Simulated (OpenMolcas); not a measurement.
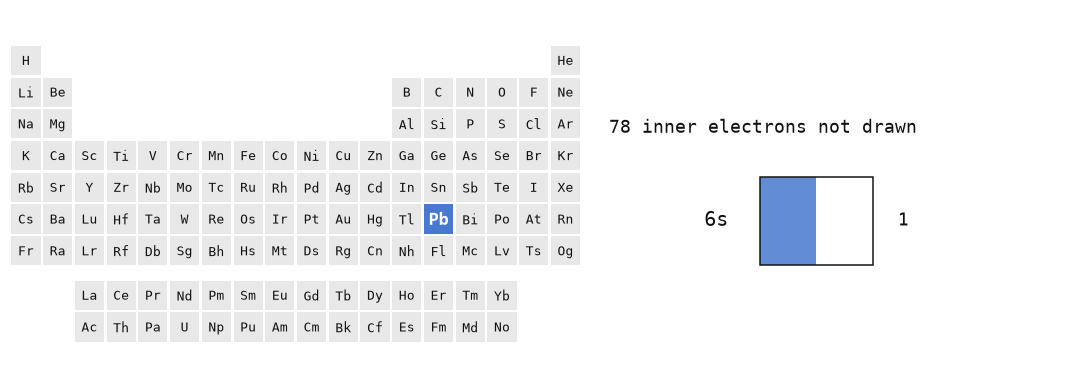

Left, the place of lead in the periodic table; right, the outer shells of the leading configuration of the lowest level: a box for each of the 2l + 1 orbitals, shaded by the share of the shell that is filled, with the electron count at the right.

**Multiconfigurational calculation, with input and output: Pb³⁺**

System: Pb³⁺.
Method: state-averaged XMS-CASPT2, IPEA shift 0.35, closed shells 5d correlated, active space 1 electron in the shells 6s 6p, basis ANO-RCC-VTZP, DKH2 scalar Hamiltonian, spin-orbit coupling by RASSI with atomic mean-field integrals (OpenMolcas).

**Summary**

| quantity | value |
| --- | --- |
| outcome | converged |
| lowest level | 6s ²S₁/₂ |
| first excited level | 6p ²P°₁/₂, 80,295 cm⁻¹ |
| energy of the lowest spin-free term | −20860.22883 hartree |
| energy of the lowest spin-orbit level | −20860.22883 hartree |
| CASPT2 correlation energy | −0.3489 hartree |
| largest spread among components of a term | 148.8 cm⁻¹ |
| lowest reference weight | 0.942 |
| hardware | 1 thread of Arm Neoverse V1, 24 GiB of memory available, shared host |
| wall time | 1 s |

**Notes**

The components of ²P°, which symmetry makes degenerate, are split by 149 cm⁻¹ in CASPT2. This is an artefact; the levels of such states rest on averages and are uncertain by about as much. Limits: spin-orbit splittings of 6p ions too small.

**Input file**
```
&GATEWAY
Coord
1

Pb 0.0 0.0 0.0
Basis=ANO-RCC-VTZP
Group=XYZ
NoMove
AngMom=0.0 0.0 0.0
AMFI
&SEWARD
&RASSCF
FileOrb=start.orb
Symmetry=1
Spin=2
nActEl=1 0 0
Inactive=20 19
Ras2=1 3
CIRoot=1 1 1
SDav=1
CIMx=300
Iter=120 100
PrWF=0.3
OrbListing=Nothing
MaxOrb=0
Atom
>>> COPY $Project.JobIph JOB001
&RASSCF
FileOrb=start.orb
Symmetry=2
Spin=2
nActEl=1 0 0
Inactive=20 19
Ras2=1 3
CIRoot=3 3 1
SDav=3
CIMx=300
Iter=120 100
PrWF=0.3
OrbListing=Nothing
MaxOrb=0
Atom
>>> COPY $Project.JobIph JOB002
&RASSI
NrOfJobIphs=2 1 3
1
1 2 3
IphNames
JOB001
JOB002
EJob
SpinOrbit
DIPRint=1.0
SOCoupling=1000.0
Subsets=2
MEES
Property=10
'ANGMOM' 1 'ANGMOM' 2 'ANGMOM' 3 'MLTPL  1' 1 'MLTPL  1' 2 'MLTPL  1' 3
'AMFI' 1 'AMFI' 2 'AMFI' 3 'MLTPL  2' 6
SOProperty=3
'ANGMOM' 1 'ANGMOM' 2 'ANGMOM' 3
>>> COPY JOB001 $Project.JobIph
&CASPT2
Multistate=1 1
Frozen=15 19
IPEA=0.35
MaxIter=60
WThr=0.0 0.3 0.05
PrWF=0.5
NoMix
>>> COPY JOB002 $Project.JobIph
&CASPT2
XMultistate=3 1 2 3
Frozen=15 19
IPEA=0.35
MaxIter=60
WThr=0.0 0.3 0.05
PrWF=0.5
NoMix
```

The file start.orb holds starting orbitals from an earlier step. A driver script formed the levels outside the program, from RASSI's spin-orbit matrix and the CASPT2 energies (for multi-state variants, the effective Hamiltonian), averaged over the components of each term or state. The log and the time are those of the CASPT2 step.

Run as:
```bash
OMP_NUM_THREADS=1 MOLCAS_MEM=2252 MOLCAS_PROJECT=a pymolcas a.inp > a.log  # once for each step of the input, in one work folder
```

**Log (extracts)**
```
--- CASPT2 ---
Orbital specifications:
      -----------------------

      Symmetry species                           1   2
                                                ag  au
      Frozen orbitals                           15  19
      Inactive orbitals                          5   0
      Active orbitals                            1   3
      Secondary orbitals                        30  20
      Deleted orbitals                           0   0
      Number of basis functions                 51  42
Type of calculation                        SS-CASPT2
      Fock operator                              state-specific
      IPEA shift                                 0.35
      Real shift                                 0.00
      Imaginary shift                            0.00
      The input orbitals will be transformed to quasi-canonical
Reference energy:      -20859.8799464601
      E2 (Non-variational):      -0.3488862857
      E2 (Variational):          -0.3488862848
      Total energy:          -20860.2288327449
      Residual norm:              0.0000003382
      Reference weight:           0.94215
      Contributions to the CASPT2 correlation energy
      Active & Virtual Only:         -0.0000000000
      One Inactive Excited:          -0.0581907717
      Two Inactive Excited:          -0.2906955140
::    CASPT2 Root  1     Total energy: -20860.22883274
--- CASPT2 ---
Orbital specifications:
      -----------------------

      Symmetry species                           1   2
                                                ag  au
      Frozen orbitals                           15  19
      Inactive orbitals                          5   0
      Active orbitals                            1   3
      Secondary orbitals                        30  20
      Deleted orbitals                           0   0
      Number of basis functions                 51  42
Type of calculation                        XMS-CASPT2
      Fock operator                              state-average
      IPEA shift                                 0.35
      Real shift                                 0.00
      Imaginary shift                            0.00
      The input orbitals will be transformed to quasi-canonical
      The input states will be rotated to diagonalize the Fock operator
Reference energy:      -20859.4776059174
      E2 (Non-variational):      -0.3345561584
      E2 (Variational):          -0.3345561509
      Total energy:          -20859.8121620683
      Residual norm:              0.0000001343
      Reference weight:           0.94244
      Contributions to the CASPT2 correlation energy
      Active & Virtual Only:         -0.0000000000
      One Inactive Excited:          -0.0436762459
      Two Inactive Excited:          -0.2908799125
Reference energy:      -20859.4776059164
      E2 (Non-variational):      -0.3338781922
      E2 (Variational):          -0.3338781861
      Total energy:          -20859.8114841025
      Residual norm:              0.0000001149
      Reference weight:           0.94298
      Contributions to the CASPT2 correlation energy
      Active & Virtual Only:         -0.0000000000
      One Inactive Excited:          -0.0430225057
      Two Inactive Excited:          -0.2908556866
::    XMS-CASPT2 Root  1     Total energy: -20859.81216207
::    XMS-CASPT2 Root  2     Total energy: -20859.81214683
::    XMS-CASPT2 Root  3     Total energy: -20859.81148410
```

**Spin-orbit levels, grouped by J and assigned**

```csv
Configuration,Level,E (eV),LS purity (%),Landé g
6s,²S₁/₂,0,100,2.002
6p,²P°₁/₂,9.955,100,0.666
6p,²P°₃/₂,12.04,100,1.334
```

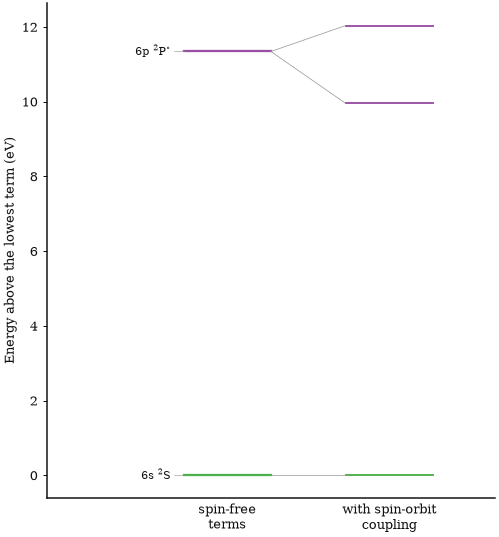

Terms of Pb³⁺ without and with spin-orbit coupling; the J values are left off. 6s ²S (at 0) gives the one level J = 1/2; 6p ²P° (at 11.3 eV) splits over 2.08 eV into J = 1/2, 3/2 from the bottom up (normal). The ground level lies 0 below the lowest term.
